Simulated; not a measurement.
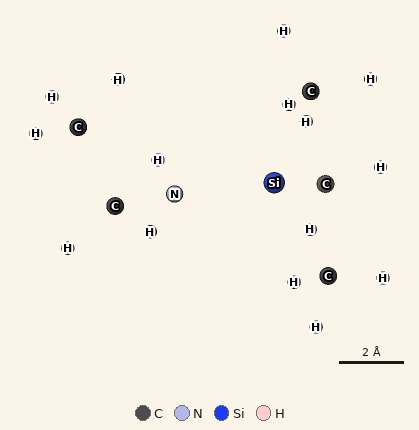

Figure 1. The structure as given in the input (ball-and-stick view, seen at a tilt).

## Single-point calculation, with input and output: C$_{5}$H$_{15}$NSi

- system: C$_{5}$H$_{15}$NSi
- method: RKS PBE/6-31G

Some settings of this run were made unusual or wrong on purpose. The geometry comes from this level: PBE-D4/def2-SVP.

Input:
```yaml
crystal:
  periodic: [false, false, false]
  atoms:
    - {symbol: C, position_ang: [0.377743, 1.535034, 3.526665]}
    - {symbol: C, position_ang: [3.828998, 1.888772, -1.251619]}
    - {symbol: C, position_ang: [-1.123938, 4.612674, -1.633865]}
    - {symbol: C, position_ang: [-0.506580, -3.745913, -1.282411]}
    - {symbol: C, position_ang: [-1.955566, -5.058512, 0.885029]}
    - {symbol: N, position_ang: [-1.142130, -1.082063, -1.531701]}
    - {symbol: Si, position_ang: [0.176819, 1.537083, -0.297917]}
    - {symbol: H, position_ang: [1.459422, -0.018906, 3.980547]}
    - {symbol: H, position_ang: [-1.821774, 1.479440, 4.260046]}
    - {symbol: H, position_ang: [0.961294, 3.206584, 4.315408]}
    - {symbol: H, position_ang: [5.019781, 3.060179, -0.524301]}
    - {symbol: H, position_ang: [4.056049, 1.934034, -3.134645]}
    - {symbol: H, position_ang: [4.898544, -0.228472, -0.485280]}
    - {symbol: H, position_ang: [-1.203941, 4.713420, -3.526618]}
    - {symbol: H, position_ang: [-0.598596, 6.083412, -0.687222]}
    - {symbol: H, position_ang: [-3.273068, 4.790230, -0.805080]}
    - {symbol: H, position_ang: [-3.087104, -0.585797, -1.712521]}
    - {symbol: H, position_ang: [-0.840505, -4.727331, -3.145102]}
    - {symbol: H, position_ang: [1.600477, -3.768497, -0.682606]}
    - {symbol: H, position_ang: [-1.838317, -4.254209, 2.816887]}
    - {symbol: H, position_ang: [-1.452286, -7.028671, 1.201854]}
    - {symbol: H, position_ang: [-3.896486, -4.885247, 0.587520]}
basis:
  gaussian: {orbitals: 6-31G}
hamiltonian: {xc: {name: PBE}}
accuracy: high
scf: {omitted_lower_state_checks: [starts]}
```

Hardware: 4 threads of Intel Xeon, 31 GiB of memory available, shared host.

Launch command:
```bash
dft run in.yaml --threads 4 --pin off --events-out ev --progress --plain --max-ram 4787MiB
```

Output:
```
Functional definition: PBE
  name "PBE"
  cite "Perdew, Burke & Ernzerhof, Phys. Rev. Lett. 77, 3865 (1996) doi:10.1103/PhysRevLett.77.3865"
  parent pbe
  parameter kappa = 0.804
  parameter beta = 0.06672455060314922
  exchange = pbe_x(kappa = kappa, mu = beta*pi^2/3)
  correlation = pbe_c(beta = beta)
these checks for a lower state are left out or cut short: starts
2460 factors; integrals over basis functions are off by at most 1.1e-7 eV
mean field evaluation 1: about -14671.9815 eV, gradient 1.0e2 eV
mean field evaluation 2: about -13939.0441 eV, gradient 2.4e2 eV
mean field evaluation 4: about -13869.0850 eV, gradient 2.7e2 eV
mean field evaluation 8: about -14710.9167 eV, gradient 2.8e0 eV
mean field evaluation 16: about -14711.0500 eV, gradient 1.2e-5 eV
mean field -14711.04998877 eV, -540.6211155795 hartree, gradient 2.0e-8 eV, S^2 0.000000; 0 other end points of the search recorded, 0 dependent functions left out
reference -14711.04999727 eV, -540.6211158918 hartree; 33, 33 occupied and 64, 64 virtual orbitals, 2460 factors
Total energy: -14711.04999727 eV, -540.6211158918 hartree
Checks for a lower state left out: starts
```

What the run reported:

| quantity | value |
| --- | --- |
| outcome | converged |
| total energy | −14711.0500 eV |
| SCF solution under orbital rotations | stable |
| wall time | 1.9 s (CPU time 6.5 s) |
| peak memory | 0.31 GiB |

What went wrong:

This input holds a deliberate fault: the coordinates are scaled as if typed in the wrong unit. The run converged all the same; its numbers are those of the faulty input and shouldn't be used.
